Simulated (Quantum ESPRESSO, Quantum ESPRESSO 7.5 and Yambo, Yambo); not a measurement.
# PbO (P4/nmm): Bethe-Salpeter spectra with Yambo

Aim: the absorption spectrum of PbO (P4/nmm) with electron-hole interaction, and what each part of the kernel does.

Main program and level: Quantum ESPRESSO 7.5 and Yambo 5.3.0; PBE and many-body steps on it, plane waves.

The database entry behind the starting cell differs from later determinations by our own check (c about 1 % long), so it need not match the best structure at ambient conditions.

### 1. The structure

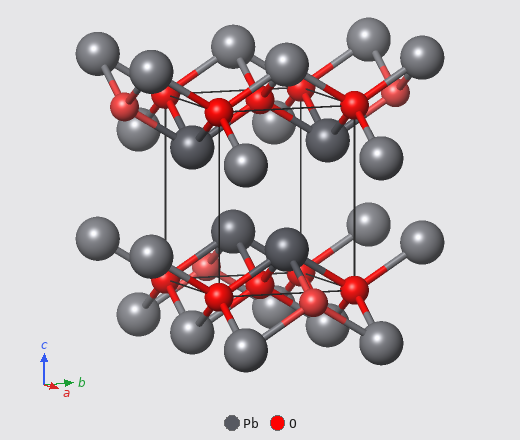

The cell as given, slightly off an axis (lead dark grey, oxygen red). Some periodic images of atoms are drawn too.

Coordinates:

```cif
data_structure
_symmetry_space_group_name_H-M 'P 1'
_symmetry_Int_Tables_number 1
_cell_length_a 3.9600
_cell_length_b 3.9600
_cell_length_c 5.0700
_cell_angle_alpha 90.000
_cell_angle_beta 90.000
_cell_angle_gamma 90.000
_cell_volume 79.51
loop_
_atom_site_label
_atom_site_type_symbol
_atom_site_fract_x
_atom_site_fract_y
_atom_site_fract_z
_atom_site_occupancy
Pb1 Pb 0.00000 0.50000 0.23851 1
Pb2 Pb 0.50000 0.00000 0.76149 1
O3 O 0.00000 0.00000 0.00000 1
O4 O 0.50000 0.50000 0.00000 1
```

The cell and positions come from the Crystallography Open Database and are kept as given unless a step says otherwise. Spin-orbit coupling is left out unless a step names it.

### 2. Empty states on the mesh, 4×4×2 mesh, 145 bands

This step: Quantum ESPRESSO 7.5; DFT, PBE, plane waves, norm-conserving pseudopotentials.

The sums over transitions need many empty states on a uniform mesh; this step solves for them.

Input file pw.in:

```
&control
  calculation = 'nscf'
  prefix = 'x'
  outdir = 'o'
  pseudo_dir = 'pseudo'
/
&system
  ibrav = 0
  nat = 4
  ntyp = 2
  ecutwfc = 76.0
  nbnd = 145
  force_symmorphic = .true.
/
&electrons
  conv_thr = 1e-9
  electron_maxstep = 80
  diago_full_acc = .true.
  diago_thr_init = 5e-6
/
ATOMIC_SPECIES
  Pb 207.2 Pb.upf
  O 15.999 O.upf
CELL_PARAMETERS angstrom
  3.9600000000 0.0000000000 0.0000000000
  0.0000000000 3.9600000000 0.0000000000
  0.0000000000 0.0000000000 5.0700000000
ATOMIC_POSITIONS crystal
  Pb 0.0000000000 0.5000000000 0.2385140000
  Pb 0.5000000000 0.0000000000 0.7614860000
  O 0.0000000000 0.0000000000 0.0000000000
  O 0.5000000000 0.5000000000 0.0000000000
K_POINTS automatic
  4 4 2 0 0 0
```

Launch:

```bash
$ OMP_NUM_THREADS=1 mpirun -n 4 pw.x -nk 4 -in pw.in > pw.out
```

What it wrote:

```text
Program PWSCF v.7.5 starts

     This program is part of the open-source Quantum ESPRESSO suite
     for quantum simulation of materials; please cite
         "P. Giannozzi et al., J. Phys.:Condens. Matter 21 395502 (2009);
         "P. Giannozzi et al., J. Phys.:Condens. Matter 29 465901 (2017);
         "P. Giannozzi et al., J. Chem. Phys. 152 154105 (2020);
     in publications or presentations arising from this work. More details at

     Atomic positions and unit cell read from directory:
     o/x.save/

     Message from routine setup:
[...]
-128.2830-128.2830 -69.9774 -69.9773 -69.9771 -69.9770 -69.9735 -69.9729
[...]
44.5791  45.4382  45.7789  46.5083  46.5506  46.8209  47.3083  47.4017
     [... 7 further rows ...]
    74.1494  74.6643  75.1311  75.3503  75.4141  76.3751  76.7433  77.2864
    77.3616

          k = 0.0000 0.2500-0.3905 (  6018 PWs)   bands (ev):

     [... further k-points ...]

     highest occupied, lowest unoccupied level (ev):    10.4903   11.6307

     XML data file, pseudopotentials, collected wavefunctions

=------------------------------------------------------------------------------=
   JOB DONE.
=------------------------------------------------------------------------------=
```

The job ended after 25 s (4 MPI ranks of Arm Neoverse V1, shared host; peak memory 0.52 GiB; 1.7 min of CPU time).

This step gave:

* gap: 1.140 eV
* k of the valence top: 0, 0, 0
* k of the conduction bottom: -0.5, -0.5, 0
* least direct gap: 2.140 eV
* k points computed: 12
* lowest point of the top converged band, above the valence top: 66.6389 eV

On this mesh the gap is 1.140 eV.

The density comes from a self-consistent run that is not shown.

### 3. Conversion and set-up

This step: Yambo 5.3.0; conversion and set-up on PBE, plane waves, norm-conserving pseudopotentials.

The states are converted to the many-body program's format and the q mesh is built.

Launch:

```bash
$ (cd o/x.save; p2y > p2y.log; mv SAVE ../..); yambo > setup.log
```

What it wrote:

```text
 Yambo, version 5.3.0

 [02] CORE Variables Setup
 =========================

  [02.01] Unit cells
  ==================

  Cell kind             :  Unknown
  Atoms in the cell     :  Pb  O
  number of Pb atoms    :  2
  number of O  atoms    :  2

  List of atomic masses
  Mass of Pb    :  207.2000
  Mass of O     :  15.99900

  List of atomic coordinates    : [cc]
  Pb1       :  0.000000  3.741658  2.285182  order 1
  Pb2       :  3.741658  0.000000  7.295730  order 2
  O1       :  0.000000  0.000000  0.000000  order 3
  O2       :  3.741658  3.741658  0.000000  order 4

[...]
K/Q-points units:
 rlu = crystal or reduced units; cc = cartesian coordinates; iku = interal k-units

 Q [ 1]         [rlu]:  0.000000  0.000000  0.000000
 Q [ 2]         [rlu]:  0.000000  0.000000 -0.500000
 Q [ 3]         [rlu]:  0.000000  0.250000  0.000000
[...]
Q [ 8]         [rlu]:  0.250000  0.250000 -0.500000
 Q [ 9]         [rlu]:  0.250000 -0.500000  0.000000
 Q [10]         [rlu]:  0.250000 -0.500000 -0.500000
 Q [11]         [rlu]: -0.500000 -0.500000  0.000000
 Q [12]         [rlu]: -0.500000 -0.500000 -0.500000

  [03.01] X indexes
  =================

   [03.01.01] Sigma indexes
   ========================

 [06] Game Over & Game summary
```

### 4. Screening and self-energy, 4×4×2 mesh, 145 bands, screening to 149.7 eV

G0W0 replaces the xc potential by the self-energy, built once from these orbitals. Only a window of levels is corrected, while the sums run over the empty bands that the input names.

This step: G0W0 on PBE, plane waves, norm-conserving pseudopotentials.

Input file gw1.in:

```
HF_and_locXC
gw0
dyson
ppa
em1d
rim_cut
RandQpts= 1000000
RandGvec= 1 RL
EXXRLvcs= 76 Ry
VXCRLvcs= 304 Ry
Chimod= "HARTREE"
% BndsRnXp
 1 | 145 |
%
NGsBlkXp= 11 Ry
% LongDrXp
 1 | 1 | 1 |
%
% GbndRnge
 1 | 145 |
%
DysSolver= "n"
ExtendOut
PPAPntXp= 27.21138 eV
% QPkrange
 1 | 1 | 27 | 30 |
 11 | 11 | 27 | 30 |
%
```

Launch:

```bash
$ OMP_NUM_THREADS=1 mpirun -n 4 yambo -F gw1.in -J gw1 -C gw1 > gw1.log
```

What it wrote:

```text
 Yambo, version 5.3.0

 [02] CORE Variables Setup
 =========================

  [... cell, symmetries and grids as in the set-up ...]

  [02.05] Energies & Occupations
  ==============================

  [X] === General ===
  [X] Electronic Temperature                        :  0.000000  0.000000 [eV K]
  [X] Bosonic    Temperature                        :  0.000000  0.000000 [eV K]
  [X] Finite Temperature mode                       : no
  [X] El. density                                   :  0.70435E+24 [cm-3]
[...]
QP @ state[ 1 ] b range                          :  27  30
   QP @ state[ 2 ] K range                          :  11  11
   QP @ state[ 2 ] b range                          :  27  30
   GF energies kind                                 : Perdew, Burke & Ernzerhof(X)+Perdew, Burke & Ernzerhof(C)
   GF WF`s kind                                     : Perdew, Burke & Ernzerhof(X)+Perdew, Burke & Ernzerhof(C)
   Xs energies kind                                 : Perdew, Burke & Ernzerhof(X)+Perdew, Burke & Ernzerhof(C)
   Xs WF`s kind                                     : Perdew, Burke & Ernzerhof(X)+Perdew, Burke & Ernzerhof(C)

 [11] Game Over & Game summary
```

Numbers from this step:

```
G0W0 gap on the points computed              : 1.214 eV
starting gap on the mesh                     : 1.140 eV
k of the valence top                         : 0, 0, 0
k of the conduction bottom                   : -0.5, -0.5, 0
least direct G0W0 gap on the computed points : 2.095 eV
```

The gap on the mesh goes from 1.14 eV to 1.21 eV, a correction of +0.07 eV.

The gap opens by 0.074 eV; the next steps shift the empty bands rigidly by -0.044 eV, the correction at the start's least direct gap.

### 5. Empty states on the mesh, 4×4×2 mesh, 46 bands

This step: Quantum ESPRESSO 7.5; DFT, PBE, plane waves, norm-conserving pseudopotentials.

pw.in: that of step 2 with these lines changed.

```diff
@@ -11,3 +11,3 @@
   ecutwfc = 76.0
-  nbnd = 145
+  nbnd = 46
   force_symmorphic = .true.
```

Launch:

```bash
$ OMP_NUM_THREADS=1 mpirun -n 4 pw.x -nk 4 -in pw.in > pw.out
```

What it wrote:

```text
[banner, memory and clock lines left out]
Program PWSCF v.7.5 starts

     Atomic positions and unit cell read from directory:
     o/x.save/

     Message from routine setup:
     using ibrav=0 with symmetry is DISCOURAGED, use correct ibrav instead

     G-vector sticks info

     bravais-lattice index     =            0
     lattice parameter (alat)  =       7.4833  a.u.
     unit-cell volume          =     536.5311 (a.u.)^3
     number of atoms/cell      =            4
     number of atomic types    =            2
     number of electrons       =        56.00
[...]
25.2724  25.6414  26.2354  26.2354  26.3107  28.3741

          k = 0.0000 0.2500 0.0000 (  6009 PWs)   bands (ev):

  -128.2830-128.2830 -69.9774 -69.9773 -69.9771 -69.9770 -69.9735 -69.9729
[...]
7.9735   8.4771   8.5418  10.2293  14.0285  14.0325  15.9618  16.4010
    16.8894  17.2880  18.4500  21.4168  22.2805  22.7501  23.1308  24.8898
    25.6986  25.7976  27.1919  27.2375  27.3735  28.5610

          k = 0.0000 0.2500-0.3905 (  6018 PWs)   bands (ev):

     [... further k-points ...]

     highest occupied, lowest unoccupied level (ev):    10.4903   11.6307

     XML data file, pseudopotentials, collected wavefunctions
```

Run time: 5.9 s. Hardware: 4 MPI ranks; peak memory 0.32 GiB; 23 s of CPU time.

Numbers from this step:

```yaml
gap: 1.140 eV
k_of_the_valence_top: 0, 0, 0
k_of_the_conduction_bottom: -0.5, -0.5, 0
least_direct_gap: 2.140 eV
k_points_computed: 12
lowest_point_of_the_top_converged_band_above_the_valence_top: 17.42 eV
```

On this mesh the gap is 1.140 eV.

### 6. Conversion and set-up

This step: Yambo 5.3.0; conversion and set-up on PBE, plane waves, norm-conserving pseudopotentials.

Launch:

```bash
$ (cd o/x.save; p2y > p2y.log; mv SAVE ../..); yambo > setup.log
```

What it wrote:

```text
 Yambo, version 5.3.0

 [02] CORE Variables Setup
 =========================

  [02.01] Unit cells
  ==================

  Cell kind             :  Unknown
  Atoms in the cell     :  Pb  O
  number of Pb atoms    :  2
  number of O  atoms    :  2

  List of atomic masses
  Mass of Pb    :  207.2000
  Mass of O     :  15.99900

  List of atomic coordinates    : [cc]
  Pb1       :  0.000000  3.741658  2.285182  order 1
  Pb2       :  3.741658  0.000000  7.295730  order 2
  O1       :  0.000000  0.000000  0.000000  order 3
  O2       :  3.741658  3.741658  0.000000  order 4

[...]
K/Q-points units:
 rlu = crystal or reduced units; cc = cartesian coordinates; iku = interal k-units

 Q [ 1]         [rlu]:  0.000000  0.000000  0.000000
 Q [ 2]         [rlu]:  0.000000  0.000000 -0.500000
 Q [ 3]         [rlu]:  0.000000  0.250000  0.000000
[...]
Q [ 8]         [rlu]:  0.250000  0.250000 -0.500000
 Q [ 9]         [rlu]:  0.250000 -0.500000  0.000000
 Q [10]         [rlu]:  0.250000 -0.500000 -0.500000
 Q [11]         [rlu]: -0.500000 -0.500000  0.000000
 Q [12]         [rlu]: -0.500000 -0.500000 -0.500000

  [03.01] X indexes
  =================

   [03.01.01] Sigma indexes
   ========================

 [06] Game Over & Game summary
```

[end of part 1 of 5]

[Paths, hosts, dates, memory and timing lines, banners, echoed tables and standing remarks are left out of the program output.]

[Logs are printed without paths, hosts, clocks, repeated set-up lines and the standing remarks that a program may print on its own settings, such as how far it seeks lower states.]

[Runs of the session that timed out or met a known fault of the program may be left out.]

[Hosts, paths, dates, database ids (printed as entryN), source tags and the programs' standing remarks are cut or masked in the printed files.]
